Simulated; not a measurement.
MgO: single-point calculation

System: MgO (Cm, 8 atoms in the cell).
Method: DFT PBEsol, scalar-relativistic, plane waves, PAW, PAW set soft_1, no spin polarisation.

The structure derives from a Materials Project entry. Figures and captions count atoms from 1; the log counts them from 0 in places.

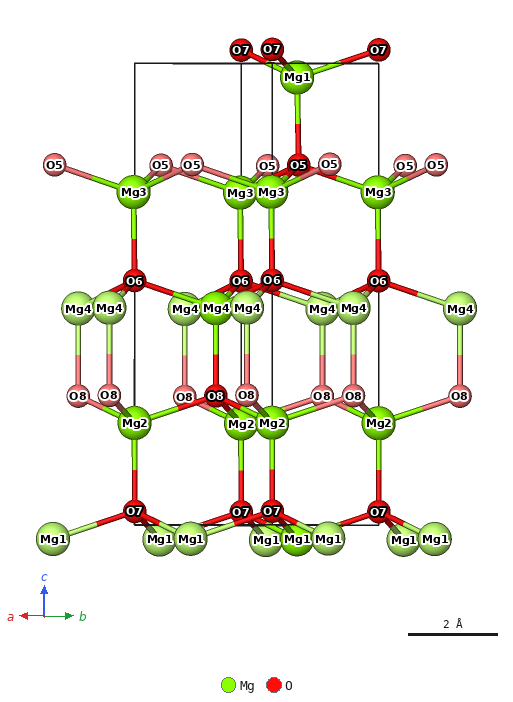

*The structure (ball-and-stick view of the cell of the calculation, seen at an oblique angle; neighbours outside the cell are drawn fainter; atoms are numbered from 1 in the order of the input). An atom can appear more than once, as a periodic image.*

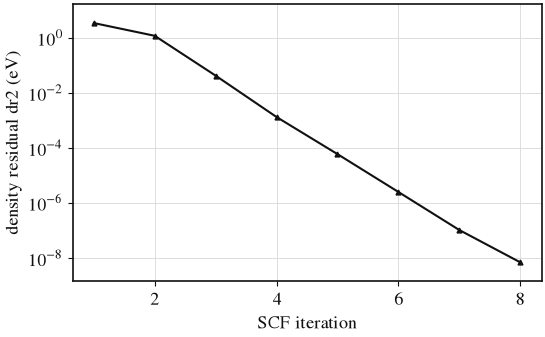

*Convergence of the self-consistent field: density residual dr2 against the SCF iteration.*

The residual falls at every step.

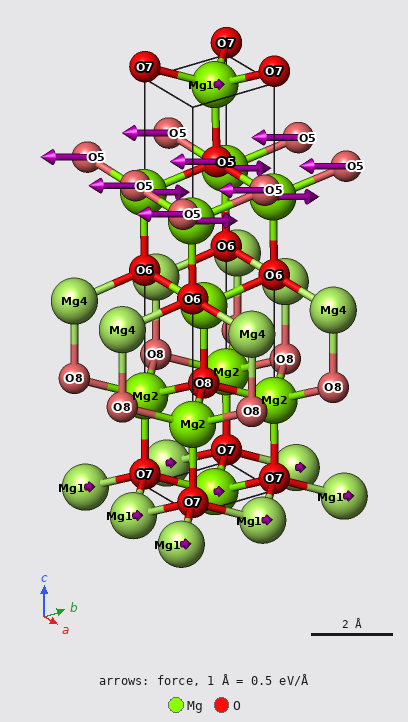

*Forces on the atoms as pink arrows (ball-and-stick view of the cell of the calculation, seen slightly off an axis; neighbours outside the cell are drawn fainter; atoms are numbered from 1 in the order of the input); the smallest are left out.*

The largest act on O5 (0.63 eV/Å); Mg3 (0.62 eV/Å). The geometry is not a stationary point of this energy.

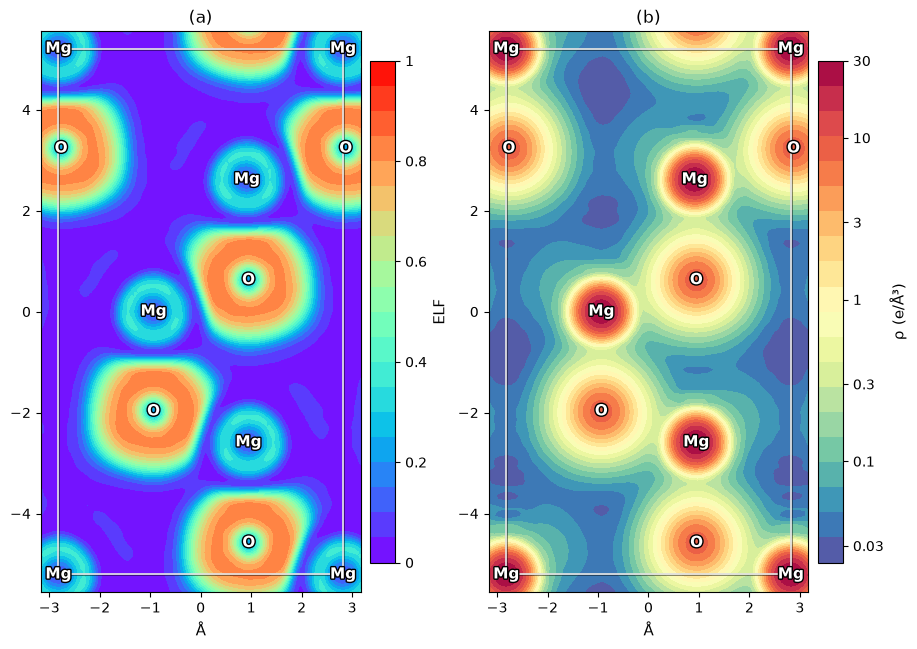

*(a) electron localisation function; (b) valence electron density on the (010) plane of the conventional cell.*

Atoms in the plane: Mg and O. Mg–O (1.97 Å): the density is about 0.46 e/Å³ at the midpoint; the ELF is about 0.40 at the midpoint. Mg–O (1.98 Å): ρ is about 0.44 e/Å³ halfway; the ELF is about 0.35 at the midpoint. Mg–O (2.05 Å): ρ at the midpoint is about 0.38 e/Å³; the ELF is about 0.35 at the midpoint. Away from the nuclei the density in this plane falls to 0.02 e/Å³ at its lowest. Core electrons are frozen (PAW), so the fields are smoothed inside the atomic spheres.

The input that produced these results follows, with the program's output.

Input file
```yaml
crystal:
  lattice:
    - [3.255403447, 0.0, 0.0]
    - [-1.6277017235, 2.8192620847, 0.0]
    - [0.0, 0.0, 10.4160299547]
  atoms:
    - { symbol: Mg, position: [0.3322863847, 0.6645727694, 0.9695925587] }
    - { symbol: Mg, position: [-1.95067e-05, -3.90134e-05, 0.2209429155] }
    - { symbol: Mg, position: [-0.0055861999, -0.0111723997, 0.7209429155] }
    - { symbol: Mg, position: [0.666551685, 0.3331033699, 0.4695925587] }
    - { symbol: O, position: [0.3419348749, 0.6838697498, 0.7799203897] }
    - { symbol: O, position: [0.0004007927, 0.0008015854, 0.5295423161] }
    - { symbol: O, position: [0.0013142891, 0.0026285782, 0.0295423161] }
    - { symbol: O, position: [0.6666311493, 0.3332622987, 0.2799203897] }
basis:
  ecutwfc: 520.0
kpoints:
  mp_grid: { grid: [9, 9, 4] }
hamiltonian:
  xc: pbesol
  pseudopotentials: { kind: paw, paw: { folder: soft_1 } }
scf:
  occupations: { method: gaussian, width: 0.05 }
output:
  forces: true
  stress: true
  eigenvalues: true
  write_density: true
  write_potential: true
  elf: true
  volumetric_format: npy
```

Launched with:
```bash
dft run input.yaml --threads 2 --pin off --max-ram 4096MiB --backend cpu --events-out ev --progress --plain --runs-dir out
```

What the program printed
```
Warning: [file] the record states the generating functional pbe (its physics header spells it `PBE`), which answers neither for hamiltonian.xc's functional nor for the pbesol family's — results may be inconsistent (PPs are generated against a specific XC)
Warning: [file] the record states the generating functional pbe (its physics header spells it `PBE`), which answers neither for hamiltonian.xc's functional nor for the pbesol family's — results may be inconsistent (PPs are generated against a specific XC)
Engine: dft, aarch64-unknown-linux-gnu
Pseudopotentials: kind: paw
Pseudopotential: Mg, paw, valence charge 10, recommended cutoff 420 eV (normal), [file]
Pseudopotential: O, paw, valence charge 6, recommended cutoff 420 eV (normal), [file]
Functional definition: PBEsol
  exchange = pbesol_x
  correlation = pbesol_c
Crystal: 8 atoms, lattice volume = 95.597 Å³
Basis set: ecut = 520 eV, 2535 PW (Γ), exchange–correlation on 50×50×160 points (8 copies of the dense FFT grid, shifted against one another)
Bands: 40, of which v1, the nominal top of the filled ones, is band 32 counted from 1 (31 counted from 0)
Symmetry: 2 space group operations
Space group: Cm (ITA 8), of the structure as read, at distance tolerance 4.6e-5 Å
k-points: 95 of 324 (time reversal used)
Non-local potential: Mg, projectors of the file, l = 0: 3, l = 1: 2, l = 2: 1
Non-local potential: O, projectors of the file, l = 0: 2, l = 1: 2, l = 2: 1
PAW form: soft (Blöchl's): semilocal exchange-correlation on the pseudo side does not see the compensation charge
PAW frozen core: Mg, regenerated for the run's functional, and the local potential with it (the file was generated under x = pbe(κ = 0.804, μ = 0.2195149727645171), c = pbe(β = 0.06672455060314922))
PAW frozen core: O, regenerated for the run's functional, and the local potential with it (the file was generated under x = pbe(κ = 0.804, μ = 0.2195149727645171), c = pbe(β = 0.06672455060314922))
PAW one-centre angular grid: Mg, 110 points (default); XC on 64 Gauss nodes
PAW one-centre angular grid: O, 110 points (default); XC on 64 Gauss nodes
Initial density: superposition of atomic densities (chi_scale 0.1, normalization cell, long waves kept (reshape's long-wave potential 0.00 eV rms))
Initial wavefunctions: pseudopotential atomic-orbital guess
Functional: x = pbesol(κ = 0.804, μ = 0.12345679012345678), c = pbesol(β = 0.046)
SCF iter   1: F=—  HF=-9903.045551 eV  |F-HF|=—  |Δ(HF+E_count)|=         —  Δρ=6.74e-2  dr2=3.37e0  ethr=3.10e-3  ⟨swp⟩=6.3  Hψ=17031  notcnv=0  defer=2
preconditioner: auto → Resta (q_TF=auto, 2.552 Å⁻¹)  ε∞=3.3  [insulator: Δε(μ)=3.595 eV  Ē_g=14.128 eV  σ=0.050 eV  W_gap=1.00  n_scr=38 (ndim 8)  ℏωp=21.5 eV  f_vac=0.000  D(μ)=0.00/eV (n_scr^D=0)  ε∞_Penn≈3.3]
SCF iter   2: F=—  HF=-9902.483611 eV  |F-HF|=—  |Δ(HF+E_count)|=   5.62e-1  Δρ=3.54e-2  dr2=1.16e0  ethr=3.10e-3  ⟨swp⟩=2.5  Hψ=7122  notcnv=0  defer=361
SCF iter   3: F=—  HF=-9902.383595 eV  |F-HF|=—  |Δ(HF+E_count)|=   1.00e-1  Δρ=5.81e-3  dr2=4.16e-2  ethr=1.82e-3  ⟨swp⟩=2.8  Hψ=6395  notcnv=0  defer=361
SCF iter   4: F=—  HF=-9902.387545 eV  |F-HF|=—  |Δ(HF+E_count)|=   3.95e-3  Δρ=1.28e-3  dr2=1.31e-3  ethr=6.50e-5  ⟨swp⟩=3.0  Hψ=6688  notcnv=0  defer=361
SCF iter   5: F=—  HF=-9902.389065 eV  |F-HF|=—  |Δ(HF+E_count)|=   1.52e-3  Δρ=3.00e-4  dr2=5.91e-5  ethr=2.04e-6  ⟨swp⟩=2.0  Hψ=4579  notcnv=0  defer=361
SCF iter   6: F=—  HF=-9902.389166 eV  |F-HF|=—  |Δ(HF+E_count)|=   1.01e-4  Δρ=6.39e-5  dr2=2.50e-6  ethr=9.24e-8  ⟨swp⟩=2.0  Hψ=6450  notcnv=0  defer=361
SCF iter   7: F=—  HF=-9902.389171 eV  |F-HF|=—  |Δ(HF+E_count)|=   4.27e-6  Δρ=1.12e-5  dr2=1.04e-7  ethr=3.91e-9  ⟨swp⟩=2.0  Hψ=4751  notcnv=0  defer=361
SCF iter   8: F=-9902.389171 eV  HF=-9902.389171 eV  |F-HF|=2.42e-9  |Δ(HF+E_count)|=   6.71e-8  Δρ=3.30e-6  dr2=7.00e-9  ethr=1.56e-10  ⟨swp⟩=15.3  Hψ=30189  notcnv=0
SCF 1 converged in 8 iterations: F = -9902.389171 eV  dr2 = 7.00e-9
  greatest PAW one-centre occupation: 1.000 electrons in one spin orbital (limit 2), on the Mg atom at site 3 (counted from 0), in its partial waves of l = 0
SCF converged after 8 iterations
Free energy (F): -9902.389171 eV
Harris-Foulkes:  -9902.389171 eV  (|F-HF|=2.42e-9)
Internal energy: -9902.389171 eV  (E = F + TS)
E sigma→0 (E₀):  -9902.389171 eV
Fermi energy:    6.259324 eV
--- Per-component energies (eV) ---
  E_band       = -1347.443068
  E_kinetic    = 963.844014
  E_local      = -7841.534100  (includes V_loc(G=0)·N_el)
  E_nonlocal   = 991.932096
  E_hartree    = 2690.618631
  E_xc         = -393.878725
  E_vxc        = -507.085562  (∫ρ·V_xc dr)
  E_paw        = -1784.235205  (= ΣΔE_a)
  E_vpaw       = -335.840678  (= ΣTr[D̂ρ^β])
  E_aug_tail   = 0.000884  (compensation charges beyond the density's cutoff)
  E_ewald      = -4529.513367
  E_core_change = 0.376601  (= ΣΔE_core)
  E_smearing   = -0.000000  (= −TS)
  E_closure    = 0.000000  (closes the sum)
  Σ components = -9902.389171   (vs F -9902.389171, Δ=0.00e0)
--- Forces (eV/Å), atoms counted from 1 ---
  atom   1  Mg     0.00000000     0.13748717    -0.00734630
  atom   2  Mg     0.00000000     0.00227035     0.00030597
  atom   3  Mg     0.00000000     0.62163180    -0.05261532
  atom   4  Mg     0.00000000     0.01423457    -0.00074797
  atom   5  O      0.00000000    -0.63053342     0.05617303
  atom   6  O      0.00000000    -0.03382494     0.00186242
  atom   7  O      0.00000000    -0.11445817     0.00243356
  atom   8  O      0.00000000     0.00319812    -0.00002092
  max |Σ_I F_I| component: 4.45e-5 eV/Å
--- Stress (GPa, compression-positive) ---
        0.965303       0.000000       0.000000
        0.000000      -0.608621      -0.570271
        0.000000      -0.570275       0.038477
  P = ⅓ Tr σ = 0.1317 GPa (1.317 kbar)
--- Band table (eV; the first three rows and the last of 95) ---
  k-point 0: bands = ["-66.6810", "-66.6775", "-66.6769", "-66.6751", "-33.6640", "-33.6428", "-33.6413", "-33.6282", "-33.6227", "-33.6223", "-33.6195", "-33.6188", "-33.6167", "-33.6163", "-33.6137", "-33.6063", "-11.3678", "-11.0228", "-11.0088", "-10.6365", "1.4068", "2.5902", "2.6526", "4.1508", "4.1925", "4.2546", "4.2859", "4.3031", "4.3199", "4.4016", "4.4147", "4.5312", "7.9874", "10.3296", "10.4424", "13.0526", "14.2530", "17.2426", "17.7209", "18.8370"]
  k-point 1: bands = ["-66.6810", "-66.6777", "-66.6767", "-66.6751", "-33.6624", "-33.6504", "-33.6340", "-33.6281", "-33.6226", "-33.6224", "-33.6208", "-33.6190", "-33.6166", "-33.6162", "-33.6139", "-33.6064", "-11.3419", "-11.1536", "-10.8741", "-10.6664", "1.4897", "2.1178", "3.2037", "4.1571", "4.1988", "4.2312", "4.2606", "4.3066", "4.3287", "4.3474", "4.3930", "4.4156", "8.2329", "9.5827", "11.1865", "12.6560", "14.6814", "16.4091", "18.6293", "18.9056"]
  k-point 2: bands = ["-66.6810", "-66.6778", "-66.6766", "-66.6751", "-33.6586", "-33.6564", "-33.6297", "-33.6274", "-33.6235", "-33.6226", "-33.6223", "-33.6191", "-33.6165", "-33.6161", "-33.6141", "-33.6064", "-11.2677", "-11.2668", "-10.7511", "-10.7504", "1.7320", "1.7326", "3.8017", "3.8049", "4.1663", "4.2090", "4.2116", "4.2418", "4.3560", "4.3664", "4.3762", "4.4016", "8.8285", "8.8322", "11.9526", "11.9560", "15.4773", "15.4829", "19.0786", "19.1302"]
  k-point 94: bands = ["-66.6790", "-66.6755", "-66.6751", "-66.6740", "-33.6549", "-33.6531", "-33.6477", "-33.6454", "-33.6399", "-33.6333", "-33.6316", "-33.6312", "-33.6290", "-33.6267", "-33.6244", "-33.6204", "-10.7324", "-10.7281", "-10.5037", "-10.5019", "2.0725", "2.0800", "2.1819", "2.1905", "3.2481", "3.2596", "3.5350", "3.5741", "3.7173", "3.7199", "4.2410", "4.2689", "11.7607", "11.7937", "12.3741", "12.3971", "14.9955", "15.0299", "15.8700", "15.9334"]
```

Results in brief

| quantity | value |
| --- | --- |
| outcome | converged |
| space group (tolerance 0.01 Å) | Cm (8) |
| electrons treated | 64 |
| free energy | −9902.3892 eV |
| Fermi energy | 6.259 eV |
| gap on the k-point mesh | 3.46 eV |
| pressure | 0.13 GPa |
| largest force (length of the vector) | 0.633 eV/Å |
| hardware | 2 threads of Arm Neoverse N1, 98 GiB of memory available, shared host |
| wall time | 51 s (CPU time 1.7 min) |
| peak memory | 0.57 GiB |

Remarks

Warnings of the run: the PAW datasets were made with another functional.
